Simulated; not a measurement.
# X-ray emission from the valence band of MoSe₂

MoSe₂, hexagonal, space group P6₃/mmc (No. 194), a = 3.288 Å and c = 12.900 Å. An LDA calculation by the program (a plane-wave cutoff of 420 eV and 12 × 12 × 2 k-points); the density of states was taken on 12 × 12 × 4 k-points. Each emission line was made from the density of states around the emitting atom, broadened by 0.3 eV (Gaussian, full width), by the core hole's lifetime and by 0.03 eV more for each eV of depth, for the lifetime of the hole that is left in the band, without transition matrix elements; energies count from the valence-band top, not from the core level.

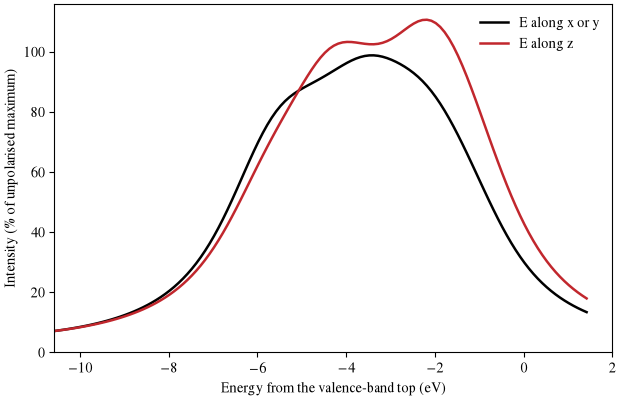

Peaks of over 60 % of a curve's maximum lie at −3.4 eV with E along x or y; −4.0 and −2.2 eV with E along z. The Se K-beta valence line shows p states of Se, and light polarised along an axis picks the p orbitals that point along it. The difference between the curves is the anisotropy of these orbitals in the crystal.

The run (SCF, fields at the nuclei and DOS, LDA, MoSe2, 6 atoms, k-mesh 12×12×2, cutoff 420 eV, dense mesh 12×12×4) took 29 s on 4 threads of AMD EPYC 7R13 (Zen 3), shared host.
